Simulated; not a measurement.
Consider Ge3N4 (I-43d).

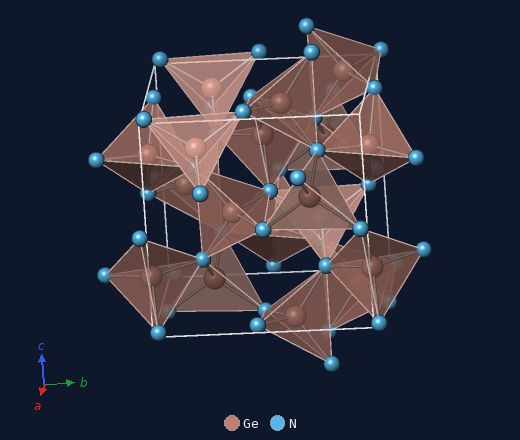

The structure (germanium pink, nitrogen blue). Bonds to atoms that aren't drawn are left out. Some periodic images of atoms are drawn too.

The structure is cubic, space group I-43d (No. 220). Conventional cell: a = 6.865 Å, b = 6.865 Å, c = 6.865 Å, α = 90.00°, β = 90.00°, γ = 90.00°. Nearest to Ge lie 4 N at 1.86 Å. N has 3 Ge at 1.86 Å nearest. Farther neighbours and most contacts between anions are not listed.

```xyz
14
Lattice="-3.4326 3.4326 3.4326 3.4326 -3.4326 3.4326 3.4326 3.4326 -3.4326" Properties=species:S:1:pos:R:3 pbc="T T T"
Ge    2.5744    3.4326   -1.7163
Ge   -1.7163    2.5744    3.4326
Ge    0.8582    3.4326    1.7163
Ge    1.7163    0.8582    3.4326
Ge    3.4326   -1.7163    2.5744
Ge    3.4326    1.7163    0.8581
N     1.9058    1.9058    1.9058
N     0.1895   -0.1895    3.2431
N     1.5268    4.9594   -1.5268
N     3.2431    0.1895   -0.1895
N    -1.5268    1.5268    4.9594
N     0.1895    0.1895    0.1895
N     4.9594   -1.5268    1.5268
N    -0.1895    3.2431    0.1895
```

The cell and positions come from the Crystallography Open Database and are kept as given unless a step says otherwise. This is not the form that Ge3N4 usually takes at ambient conditions. PAW set soft_2, made with PBE.

Gaps computed with an electronic-structure code without a self-energy: PBEsol 1.59 eV, PBEsol+SOC 1.59 eV, HSE06 3.10 eV and PBE0 3.82 eV.

Question: Estimate the G0W0@PBEsol gap with 4×4×4 mesh, 743 empty bands, screening to 160 eV, default PAW files.

About 2.94 eV: on its mesh the run moves the gap from 1.59 eV by +1.35 eV. Among the scalar-relativistic levels given, HSE06 is nearest (+0.16 eV). Bands and cutoff are finite, so the gap is not at the basis limit. The miss can reach some tenths of an eV and take either sign; the mesh is an error of its own. The many-body steps are scalar-relativistic: spin-orbit coupling is not in them.

Wall times in the study that this comes from, which may hold more runs than are used here (Ge3N4, 14 atoms, cutoff 420 eV), all on 1 × NVIDIA H100 80GB HBM3 (shared by up to 6 runs) with 3 threads of AMD EPYC 7R13 (Zen 3), shared host:

| run | level | k-mesh | empty bands | screening cutoff | frequencies | wall time |
| --- | --- | --- | --- | --- | --- | --- |
| SCF and bands | PBEsol | 6×6×6 | – | – | – | 16 s |
| G0W0 | PBEsol | 4×4×4 | 743 | 160 eV | contour deformation | 87 s |
| SCF and bands | HSE06 | 4×4×4 | – | – | – | 50 s |
| SCF and bands | PBEsol, spin-orbit | 6×6×6 | – | – | – | 10 s |
| SCF and bands | PBE0 | 4×4×4 | – | – | – | 46 s |

[Paths, hosts, dates, memory and timing lines, banners, echoed tables and standing remarks are left out of the program output.]

[Logs are printed without paths, hosts, clocks, repeated set-up lines and the standing remarks that a program may print on its own settings, such as how far it seeks lower states.]

[Runs of the session that timed out or met a known fault of the program may be left out.]

[Cells called generated may have been cut or substituted from an entry of the Crystallography Open Database or the Materials Project.]

[Hosts, paths, dates, database ids (printed as entryN), source tags and the programs' standing remarks are cut or masked in the printed files.]
